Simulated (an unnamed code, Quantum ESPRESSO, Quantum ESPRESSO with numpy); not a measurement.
# NaYS2: Seebeck coefficient, 600 K against p-type doping, fitted and tested on a withheld row

System: NaYS2, 1 Na, 1 Y and 2 S in the cell, space group R-3m. Cell as run: a = 7.006, b = 7.006, c = 7.006 Å, angles 32.8, 32.8, 32.8°, 4 atoms.

Method: DFT LDA, scalar-relativistic, plane waves, PseudoDojo norm-conserving pseudopotentials (Quantum ESPRESSO 7.5 and the unnamed code). Semilocal functionals usually give gaps that are too small, and light masses that are too light along with them. Spin–orbit coupling is left out, which can shift and split bands of the heavier elements. The cell is held at the given size, where this functional leaves a pressure of -3.1 GPa; gaps, masses and elastic constants belong to that cell. The cutoff lies under the value recommended for these files.

Boltzmann transport in rigid bands with a constant relaxation time, without phonon drag. Mean of the diagonal.

The table, with one value held back:

| p-type doping (cm⁻³) | Seebeck coefficient, 600 K (μV/K) |
| --- | --- |
| 1.000e17 | 914.3 |
| 1.000e18 | 715.9 |
| 3.000e18 | 621.3 |
| 1.000e19 | 517.9 |
| 3.000e19 | ? |
| 1.000e20 | 323.1 |
| 3.000e20 | 234.6 |
| 1.000e21 | 143.1 |

Q: Choose a law, fit it, and give the withheld Seebeck coefficient, 600 K (p-type doping = 3.000e19 cm⁻³).

**Law.** For a non-degenerate semiconductor the Seebeck coefficient moves by (k/e) ln 10 = 198 μV/K for each decade of carriers, a straight line in log10 n. Only rows with |S| over 200 μV/K (a picked bound, near the onset of degeneracy) and past any maximum of |S| are used. In symbols, S = c0 + c1 log10 n, with Seebeck coefficient, 600 K in μV/K.

**Fit.** Least squares on 6 rows: the means are 18.8257 for log10 n and 554.517 for the value; the sums about the means are Sxx = 8.27271 and Sxy = -1619.81. So c1 = Sxy/Sxx = -195.802 and c0 = 554.517 − c1 × 18.8257 = 4240.62.

```
p-type doping (cm⁻³)  log10 n  computed     fit  computed − fit
            1.000e17       17     914.3  911.99            2.31
            1.000e18       18     715.9  716.18           -0.28
            3.000e18   18.477     621.3  622.79           -1.49
            1.000e19       19     517.9  520.38           -2.48
            1.000e20       20     323.1  324.58           -1.48
            3.000e20   20.477     234.6  231.18            3.42
```

The slope is -196 μV/K a decade, 99 % of the non-degenerate 198.

**Prediction.** At p-type doping = 3.000e19 cm⁻³, log10 n = 19.477, so the law predicts 426.98 μV/K. The computed value is 424.1 μV/K, 2.88 below the prediction (0.7 % of it). The row lies between fitted rows, so this is an interpolation. The miss is 1.3 times the rms residual of the fit, 2.15.

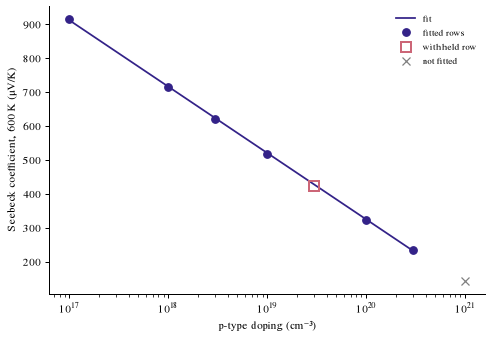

The rows, the fitted law and the withheld row.

Measured cost of this study's runs, whether or not they are used above (Quantum ESPRESSO's pw.x, LDA, NaYS2, 4 atoms, cutoff 88 Ry), all on 4 MPI ranks of Arm Neoverse V2, shared host:

| run | k-mesh | dense mesh | runs | wall time |
| --- | --- | --- | --- | --- |
| SCF | 6×6×6 | – | 1 | 41 s |
| SCF | 9×9×9 | – | 1 | 2.7 min |
| states at fixed density | 12×12×12 | 12×12×12 | 1 | 3.4 min |
| bands at fixed density | – | – | 2 | 61 s to 1.7 min each |

Each time is that of one step. Some steps read the files of earlier runs, which need not all be listed here.

[Launcher and loader lines and one remark on files are left out of these logs.]

[Logs are printed without paths, hosts, clocks, repeated set-up lines and the standing remarks that a program may print on its own settings, such as how far it seeks lower states.]

[Hosts, paths, dates, database ids (printed as entryN), source tags and the programs' standing remarks are cut or masked in the printed files.]
